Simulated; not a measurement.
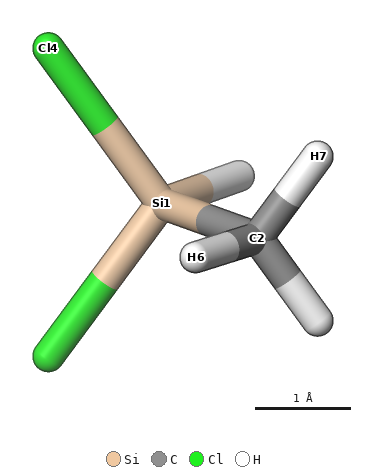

Fig. 1: The structure (stick view, seen at an oblique angle; atoms are numbered from 1 in the order of the input). Bond lengths as drawn: Cl–Si 2.05 Å, C–H 1.09 Å, C–Si 1.85 Å and H–Si 1.48 Å.

Single-point calculation, with input and output: CH4Cl2Si

- system: CH4Cl2Si
- method: RKS wB97M-V/def2-TZVPP

The geometry comes from this level: PBE0-D4/def2-TZVP.

### Log
```
Functional definition: wB97M-V
  name "wB97M-V"
  cite "Mardirossian & Head-Gordon, J. Chem. Phys. 144, 214110 (2016) doi:10.1063/1.4952647"
  cite "Becke, J. Chem. Phys. 107, 8554 (1997) doi:10.1063/1.475007"
  cite "Vydrov & Van Voorhis, J. Chem. Phys. 133, 244103 (2010) doi:10.1063/1.3521275"
  # Of w^i u^j: cxij and so on, Table III.
  parameter omega = 0.3/bohr
  parameter cx = 0.15
  parameter cx01 = 1.007
  parameter cx10 = 0.259
  parameter css00 = 0.443
  parameter css04 = -1.437
  parameter css10 = -4.535
  parameter css20 = -3.390
  parameter css43 = 4.278
  parameter cos00 = 1.000
  parameter cos10 = 1.358
  parameter cos20 = 2.924
  parameter cos21 = -8.812
  parameter cos60 = -1.390
  parameter cos61 = 9.142
  parameter b = 6.0
  parameter c = 0.01
  gx(w, u) = 1 - cx + cx01*u + cx10*w
  gss(w, u) = css00 + css04*u^4 + css10*w + css20*w^2 + css43*w^4*u^3
  gos(w, u) = cos00 + cos10*w + (cos20 + cos21*u)*w^2 + (cos60 + cos61*u)*w^6
  exchange = spin_sum(e_x_unif_sr(omega)*gx(b97_w, b97_u_x)) + cx*exact_x_sr(omega) + exact_x_lr(omega)
  correlation = spin_sum(e_c_pw_mod_same_spin*gss(b97_w, b97_u_same))
      + integral(e_c_pw_mod_opposite_spin*gos(b97_w_opposite, b97_u_opposite)) + vv10(b, c)
1327 factors; their error is unknown
256 factors; integrals over basis functions are off by at most 2.2e-5 eV
mean field evaluation 1: about -34024.4694 eV, gradient 3.7e1 eV
mean field evaluation 2: about -34025.8636 eV, gradient 2.7e1 eV
mean field evaluation 4: about -34027.5019 eV, gradient 6.7e-1 eV
mean field evaluation 8: about -34027.5415 eV, gradient 2.9e-1 eV
mean field evaluation 16: about -34027.5416 eV, gradient 2.5e-5 eV
mean field -34027.54162379 eV, -1250.4890899781 hartree, gradient 2.5e-5 eV, S^2 0.000000; 0 other end points of the search recorded, 0 dependent functions left out
reference -34027.54166773 eV, -1250.4890915929 hartree; 29, 29 occupied and 184, 184 virtual orbitals, 1327 factors
Total energy: -34027.54166773 eV, -1250.4890915929 hartree
```

The run was set up as follows.

### Input
```yaml
crystal:
  periodic: [false, false, false]
  atoms:
    - {symbol: Si, position_ang: [0.106638, 0.899792, -0.781468]}
    - {symbol: C, position_ang: [1.225022, -0.302464, 0.064046]}
    - {symbol: Cl, position_ang: [-1.277762, -0.111761, -1.903633]}
    - {symbol: Cl, position_ang: [-0.874501, 2.034465, 0.614564]}
    - {symbol: H, position_ang: [0.814171, 1.828670, -1.686501]}
    - {symbol: H, position_ang: [0.650621, -0.961579, 0.717802]}
    - {symbol: H, position_ang: [1.963585, 0.231196, 0.666831]}
    - {symbol: H, position_ang: [1.748536, -0.912853, -0.675532]}
basis:
  gaussian: {orbitals: def2-TZVPP}
hamiltonian: {xc: {name: wB97M-V}}
```

Run as:
```bash
dft run in.yaml --threads 4 --pin off --events-out ev --progress --plain --max-ram 9574MiB
```

### Results in brief

- outcome: converged
- total energy: −34027.5417 eV
- SCF solution under orbital rotations: stable
- hardware: 4 threads of AMD EPYC, 15 GiB of memory available, shared host
- wall time: 1.9 s (CPU time 7 s)
- peak memory: 0.57 GiB
